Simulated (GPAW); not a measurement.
# How the form of the self-energy moves the gap of Diamond (Fd-3m, 2 atoms a cell)

Wanted: the gap of Diamond (Fd-3m, 2 atoms a cell) under several approximations, with cost.

Calculated with GPAW 26.7.0; LDA and many-body steps on it, plane waves.

**Experimental background.**

- Gap 5.47 eV: experimental band gap used as input; bulk crystal (quoted in “Enhanced Electron Emission Performance and Air‐Surface Stability in ScO‐Terminated Diamond for Thermionic Energy Converters”, 2024, pmc:11600692).

- Gap 5.5 eV: band gap, experimental literature value; bulk crystal (quoted in “Fermi level pinning by defects can explain the large reported carbon 1s binding energy variations in diamond”, 2019, arxiv:1902.02958).

**1. The starting structure**

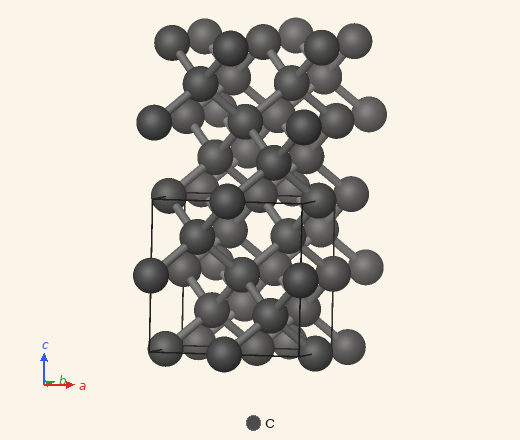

Start, viewed slightly off an axis; carbon dark grey. 1×2×2 cells are drawn. This picture shows the conventional cell, with its axes. Some periodic images of atoms are drawn too.

As a file:

```xyz
2
Lattice="0.0000 1.7834 1.7834 1.7834 0.0000 1.7834 1.7834 1.7834 0.0000" Properties=species:S:1:pos:R:3 pbc="T T T"
C     0.0000    0.0000    0.0000
C     0.8917    0.8917    0.8917
```

The cell and positions come from the Crystallography Open Database and are kept as given unless a step says otherwise.

**2. Empty states on the mesh, 8×8×8 mesh, 69 bands**

This step: GPAW 26.7.0; DFT, LDA, plane waves, PAW.

The sums over transitions need many empty states on a uniform mesh; this step solves for them.

Input file run.py:

```python
import json
import numpy as np
from gpaw.mpi import world
from gpaw import GPAW

calc = GPAW('gs.gpw').fixed_density(kpts={'size': (8, 8, 8), 'gamma': True},
    parallel={'domain': 1, 'band': 1},
    txt='nscf.txt')
calc.diagonalize_full_hamiltonian(nbands=69)
calc.write('full.gpw', mode='all')
res = {}
kpts = calc.get_ibz_k_points()
res['kpts'] = kpts
res['eigenvalues'] = [calc.get_eigenvalues(kpt=k) for k in range(len(kpts))]
res['n_electrons'] = calc.get_number_of_electrons()

if world.rank == 0:
    with open('result.json', 'w') as f:
        json.dump(res, f, default=lambda x: x.tolist())
```

Started as:

```sh
mpirun -n 12 gpaw python run.py
```

Numbers of over 12 decimals in the logs are rounded to 6 here.

What it wrote:

```text
Diagonalizing LCAO Hamiltonian
Converting LCAO to pw mode
convergence criteria:
- Maximum integral of absolute [eigenst]ate change: 4e-08 eV^2 / valence electron
maximum number of iterations: 100

SCF iterations
|iter     |     time |      energy | eigst |  dens |
|iter:   1|  |             | +1.50 |       |
|iter:   2|  |             | -0.33 |       |
|iter:   3|  |             | -2.55 |       |
|iter:   4|  |             | -4.21 |       |
|iter:   5|  |             | -5.90 |       |
|iter:   6|  |             | -7.43c|       |
SCF steps: 6
  __  _  _
 | _ |_)|_||  |
 |__||  | ||/\| - 26.7.0

Input parameters:
  mode=PW(ecut=600.0),
  convergence={'density': 1e-06, 'bands': -3},
  gpts=array([15, 15, 15]),
  kpts=MonkhorstPack(size=(8, 8, 8), gamma=True),
  maxiter=100,
  nbands=11,
  occupations=Occupations(name='fermi-dirac', width=0.001, fixmagmom=False),
  parallel={'domain': 1, 'band': 1},
  xc=XC(name='LDA')
Matrix size: 371x371
# Writing to full.gpw (mode='all')
  [... matrices ...]

timing:  # [seconds]
  Total: 0.752  # ━━━━━━━━━━━━━━━━━━━━━━━━━━━━━━━━━━━━━━━━━━━━━━━━━━━━━━━━━━━
```

Wall time 11 s (12 MPI ranks of Arm Neoverse V1, shared host); peak memory 1.8 GiB.

This step gave:

| Property | Result |
| --- | --- |
| gap | 4.102 eV |
| k of the valence top | 0, 0, 0 |
| k of the conduction bottom | 0.375, 0.375, 0 |
| least direct gap | 5.548 eV |
| k points computed | 29 |
| lowest point of the top converged band, above the valence top | 158.9773 eV |

On this mesh the gap is 4.102 eV.

**3. G0W0, Godby-Needs plasmon pole**

Now the one-shot GW correction: screening in the RPA, then the self-energy of the levels asked for.

This step: G0W0 with a vertex from the rALDA kernel on LDA, plane waves, PAW.

Input file run.py:

```python
import json
import numpy as np
from gpaw.mpi import world
from gpaw.response.g0w0 import G0W0

gw = G0W0('full.gpw',
    filename='gw',
    kpts=[0, 12],
    bands=(2, 6),
    ecut=175,
    nbands=59,
    integrate_gamma='WS',
    ppa=True,
    xc='rALDA',
    fxc_mode=None,
    fxc_modes=['GWP', 'GWS', 'GWG'],
    do_GW_too=True)
gw.calculate()
res = {mode: {k: v for k, v in r.items() if k != 'sigma_eskwn'}
       for mode, r in gw.all_results.items()}

if world.rank == 0:
    with open('result.json', 'w') as f:
        json.dump(res, f, default=lambda x: x.tolist())
```

Started as:

```sh
mpirun -n 12 gpaw python run.py
```

What it wrote:

```text
Using integrator: PointIntegrator
FrequencyGridDescriptor(from 0.000+0.000j to 0.000+27.211j eV, 2 points)
Nonperiodic BCs:  [False False False]
Using integrator: PointIntegrator
FrequencyGridDescriptor(from 0.000+0.000j to 0.000+27.211j eV, 2 points)
Nonperiodic BCs:  [False False False]
  ___  _ _ _
 |   || | | |
 | | || | | |
 |__ ||_____|
 |___|

BZ k-points: Symmetries present (total): 24

  [... matrices ...]
512 k-points: 8 x 8 x 8 Monkhorst-Pack grid + [1/16,1/16,1/16]
29 k-points in the irreducible part of the Brillouin zone
       k-points in crystal coordinates                weights
   0:     0.00000000    0.00000000    0.00000000          1/512
   1:     0.12500000    0.12500000    0.00000000          6/512
   2:     0.12500000    0.12500000    0.12500000          8/512
   3:     0.25000000    0.12500000    0.12500000         12/512
   4:     0.25000000    0.25000000    0.00000000          6/512
   5:     0.25000000    0.25000000    0.12500000         24/512
   6:     0.25000000    0.25000000    0.25000000          8/512
   7:     0.37500000    0.25000000   -0.37500000         24/512
   8:     0.37500000    0.25000000    0.12500000         24/512
   9:     0.37500000    0.25000000    0.25000000         24/512
          ...
  28:     0.50000000    0.50000000    0.50000000          4/512

Distributing spins, k-points and bands (1 x 2 x 4) over 12 processes
Number of blocks: 1

Quasi particle states:
k-points (IBZ indices): [0, 12]
Band range: (2, 6)
  [... matrices ...]
Computational parameters:
Plane wave cut-off: 175 eV
Number of bands: 59
Coulomb cutoff: None
Broadening: 0.1 eV

fxc modes: GW, GWG, GWP, GWS
Kernel: rALDA
Using Godby-Needs plasmon-pole approximation:
  Fitting energy: i*E0, E0 = 1.000 Hartree
Summing all q:

Calculating screened Coulomb potential
No Coulomb truncation
FrequencyGridDescriptor(from 0.000+0.000j to 0.000+27.211j eV, 2 points)
Removing empty qpoint cache files...

Calculating chi0 body with:
    Ground state adapter containing:
    Number of spins: 1
    Number of kpoints: 512
    Number of irreducible kpoints: 29
    Number of completely occupied states: 4
    Number of partially occupied states: 4
    Occupied states memory: 0.205994 M / cpu

    Linear response parametrization:
    q_c: [0.0, 0.0, 0.0]
    Number of frequency points: 2
    Planewave cutoff: 175.0
    Number of bands: 59
    Number of planewaves: 59
    Broadening (eta): 1e-06
    comm.size: 12
    kncomm.size: 12
    blockcomm.size: 1

    Memory estimate of potentially large arrays:
        chi0_wGG: 0.106232 M / cpu
Integrating chi0 body.

Symmetries of q_c:
    Direct symmetries (Uq -> q): 24
    Indirect symmetries (TUq -> q): 24
In total 48 allowed symmetries.

  [... matrices ...]
29 groups of equivalent kpoints. 94.3359375% reduction.

Integral kind: response function
Integrating chi0 head and wings.

Symmetries of q_c:
    Direct symmetries (Uq -> q): 24
    Indirect symmetries (TUq -> q): 24
In total 48 allowed symmetries.

  [... matrices ...]
29 groups of equivalent kpoints. 94.3359375% reduction.

Integral kind: response function wings
Calculating rALDA kernel at 175.0 eV cutoff
q point 0 complete
q point 1 complete
q point 2 complete
q point 3 complete
q point 4 complete
q point 5 complete
[...]
q point 11 complete
q point 12 complete
q point 13 complete
[... the further q-points ...]

Results:
f:      Occupation numbers
eps:     KS-eigenvalues [eV]
vxc:     KS vxc [eV]
exx:     Exact exchange [eV]
sigma:   Self-energies [eV]
dsigma:  Self-energy derivatives
Z:       Renormalization factors
qp:      QP-energies [eV]

k-point 0 (0): (0.000, 0.000, 0.000)                GWP
band       f     eps     vxc     exx   sigma  dsigma       Z      qp
                                                                  GWP
   2   1.000  11.806 -18.019 -20.027   1.500  -0.217   0.822  11.389
   3   1.000  11.806 -18.019 -20.027   1.500  -0.217   0.822  11.389
   4   0.000  17.354 -16.713 -10.346  -4.912  -0.216   0.822  18.551
   5   0.000  17.354 -16.713 -10.346  -4.912  -0.216   0.822  18.551
                                                                  GWS
   2   1.000  11.806 -18.019 -20.027   1.922  -0.189   0.841  11.734
   3   1.000  11.806 -18.019 -20.027   1.922  -0.189   0.841  11.734
[...]
GWG
[...]
GW
[...]
k-point 1 (12): (0.375, 0.375, 0.000)                GWP
band       f     eps     vxc     exx   sigma  dsigma       Z      qp
                                                                  GWP
[...]
GWS
[...]
GWG
[...]
GW
[...]
3   1.000   6.070 -16.798 -21.028   3.261  -0.231   0.812   5.283
   4   0.000  15.908 -15.366  -9.666  -4.633  -0.189   0.841  16.806
   5   0.000  18.459 -14.392  -8.153  -5.159  -0.187   0.843  19.369
```

Run time: 2.3 min. Hardware: 12 MPI ranks; peak memory 2.5 GiB.

Numbers from this step:

```
gap with the vertex in the polarisability    : 5.281 eV
gap with the vertex in the self-energy       : 5.506 eV
gap with the vertex in both                  : 5.409 eV
G0W0 gap on the points computed              : 5.377 eV
least direct G0W0 gap on the computed points : 7.281 eV
Z at the valence top                         : 0.8298
Z at the conduction bottom                   : 0.8411
starting gap on the mesh                     : 4.102 eV
k of the valence top                         : 0, 0, 0
k of the conduction bottom                   : 0.375, 0.375, 0
```

The gap on the mesh goes from 4.10 eV to 5.38 eV, a correction of +1.28 eV.

**4. G0W0 with rALDA vertex**

run.py: that of step 3 with these lines changed.

```diff
@@ -9,4 +9,4 @@
     bands=(2, 6),
-    ecut=175,
-    nbands=59,
+    ecut=105,
+    nbands=27,
     integrate_gamma='WS',
@@ -14,5 +14,3 @@
     xc='rALDA',
-    fxc_mode=None,
-    fxc_modes=['GWP', 'GWS', 'GWG'],
-    do_GW_too=True)
+    fxc_mode='GWG')
 gw.calculate()
```

Started as:

```sh
mpirun -n 12 gpaw python run.py
```

What it wrote:

```text
Using integrator: PointIntegrator
FrequencyGridDescriptor(from 0.000+0.000j to 0.000+27.211j eV, 2 points)
Nonperiodic BCs:  [False False False]
Using integrator: PointIntegrator
FrequencyGridDescriptor(from 0.000+0.000j to 0.000+27.211j eV, 2 points)
Nonperiodic BCs:  [False False False]
  ___  _ _ _
 |   || | | |
 | | || | | |
 |__ ||_____|
 |___|

BZ k-points: Symmetries present (total): 24

  [... matrices ...]
512 k-points: 8 x 8 x 8 Monkhorst-Pack grid + [1/16,1/16,1/16]
29 k-points in the irreducible part of the Brillouin zone
       k-points in crystal coordinates                weights
   0:     0.00000000    0.00000000    0.00000000          1/512
   1:     0.12500000    0.12500000    0.00000000          6/512
   2:     0.12500000    0.12500000    0.12500000          8/512
[...]
9:     0.37500000    0.25000000    0.25000000         24/512
          ...
  28:     0.50000000    0.50000000    0.50000000          4/512

Distributing spins, k-points and bands (1 x 2 x 4) over 12 processes
Number of blocks: 1

Quasi particle states:
k-points (IBZ indices): [0, 12]
Band range: (2, 6)
  [... matrices ...]
Computational parameters:
Plane wave cut-off: 105 eV
Number of bands: 27
Coulomb cutoff: None
Broadening: 0.1 eV

fxc modes: GWG
Kernel: rALDA
Using Godby-Needs plasmon-pole approximation:
  Fitting energy: i*E0, E0 = 1.000 Hartree
Summing all q:

Calculating screened Coulomb potential
No Coulomb truncation
FrequencyGridDescriptor(from 0.000+0.000j to 0.000+27.211j eV, 2 points)
Removing empty qpoint cache files...

Calculating chi0 body with:
    Ground state adapter containing:
    Number of spins: 1
    Number of kpoints: 512
    Number of irreducible kpoints: 29
    Number of completely occupied states: 4
    Number of partially occupied states: 4
    Occupied states memory: 0.205994 M / cpu

    Linear response parametrization:
    q_c: [0.0, 0.0, 0.0]
    Number of frequency points: 2
    Planewave cutoff: 105.0
    Number of bands: 27
    Number of planewaves: 27
    Broadening (eta): 1e-06
    comm.size: 12
    kncomm.size: 12
    blockcomm.size: 1

    Memory estimate of potentially large arrays:
        chi0_wGG: 0.022247 M / cpu
Integrating chi0 body.

Symmetries of q_c:
    Direct symmetries (Uq -> q): 24
    Indirect symmetries (TUq -> q): 24
In total 48 allowed symmetries.

  [... matrices ...]
29 groups of equivalent kpoints. 94.3359375% reduction.

Integral kind: response function
Integrating chi0 head and wings.

Symmetries of q_c:
    Direct symmetries (Uq -> q): 24
    Indirect symmetries (TUq -> q): 24
In total 48 allowed symmetries.

  [... matrices ...]
29 groups of equivalent kpoints. 94.3359375% reduction.

Integral kind: response function wings
Calculating rALDA kernel at 105.0 eV cutoff
q point 0 complete
q point 1 complete
q point 2 complete
[...]
q point 12 complete
q point 13 complete
[... the further q-points ...]

Results:
f:      Occupation numbers
eps:     KS-eigenvalues [eV]
vxc:     KS vxc [eV]
exx:     Exact exchange [eV]
sigma:   Self-energies [eV]
dsigma:  Self-energy derivatives
Z:       Renormalization factors
qp:      QP-energies [eV]

k-point 0 (0): (0.000, 0.000, 0.000)                GWG
band       f     eps     vxc     exx   sigma  dsigma       Z      qp
                                                                  GWG
   2   1.000  11.806 -18.019 -20.027   2.240  -0.196   0.836  12.000
   3   1.000  11.806 -18.019 -20.027   2.240  -0.196   0.836  12.000
   4   0.000  17.354 -16.713 -10.346  -4.159  -0.192   0.839  19.206
[...]
k-point 1 (12): (0.375, 0.375, 0.000)                GWG
band       f     eps     vxc     exx   sigma  dsigma       Z      qp
                                                                  GWG
[...]
4   0.000  15.908 -15.366  -9.666  -4.080  -0.177   0.849  17.284
   5   0.000  18.459 -14.392  -8.153  -4.566  -0.175   0.851  19.882
```

Wall time 48 s (12 MPI ranks); peak memory 2.3 GiB; 5.7 min of CPU time.

This step gave:

```yaml
quasiparticle_gap_on_the_points_computed: 5.284 eV
least_direct_quasiparticle_gap_on_the_computed_points: 7.205 eV
z_at_the_valence_top: 0.8363
z_at_the_conduction_bottom: 0.8493
starting_gap_on_the_mesh: 4.102 eV
k_of_the_valence_top: 0, 0, 0
k_of_the_conduction_bottom: 0.375, 0.375, 0
```

Against G0W0 in GPAW (8×8×8 mesh, 59 bands, screening to 175 eV, Godby-Needs plasmon pole), the gap moves by −0.094 eV.

**5. The runs together**

Times are wall times on 12 MPI ranks of Arm Neoverse V1, shared host. The host was busy with other work, so they are no guide to cost.

| run | mesh | bands | screening cutoff (eV) | DFT gap (eV) | gap on the mesh (eV) | direct (eV) | time |
| --- | --- | --- | --- | --- | --- | --- | --- |
| G0W0, Godby-Needs plasmon pole | 8×8×8 | 59 | 175 | 4.102 | 5.377 | 7.281 | 2.3 min |
| G0W0 with rALDA vertex | 8×8×8 | 27 | 105 | 4.102 | 5.284 | 7.205 | 48 s |

**6. Results**

```yaml
g0w0_godby_needs_plasmon_pole: 5.377 eV
g0w0_with_ralda_vertex: 5.284 eV
known_limits: not at the basis limit
```

What this shows: G0W0 with rALDA vertex: −0.094 eV against G0W0, Godby-Needs plasmon pole, at other bands or cutoff, so not like for like. With the rALDA kernel as a vertex the gap is 5.28 eV (in the polarisability), 5.51 eV (in the self-energy) and 5.41 eV (in both), against 5.38 eV without. Against experiment, by G0W0, Godby-Needs plasmon pole: the gap of 5.38 eV lies −0.09 eV from the measured 5.47 eV (kind not stated, quoted 2024); the gap of 5.38 eV lies −0.12 eV from the measured 5.5 eV (kind not stated, quoted 2019). These are gaps on the mesh, at modest bands and cutoff. The calculation has static nuclei and no excitons; a measured gap holds zero-point and thermal motion, which mostly lowers it. Bands and cutoff are finite, so the gap is not at the basis limit. The miss can reach some tenths of an eV and take either sign; the mesh is an error of its own. These stock PAW sets were not made for GW. In the G0W0 runs levels were corrected at 2 k points alone, so a gap called «on the mesh» is the least over those, and an edge elsewhere would be missed.

[Paths, hosts, dates, memory and timing lines, banners, echoed tables and standing remarks are left out of the program output.]

[Logs are printed without paths, hosts, clocks, repeated set-up lines and the standing remarks that a program may print on its own settings, such as how far it seeks lower states.]

[Runs of the session that timed out or met a known fault of the program may be left out.]

[Hosts, paths, dates, database ids (printed as entryN), source tags and the programs' standing remarks are cut or masked in the printed files.]
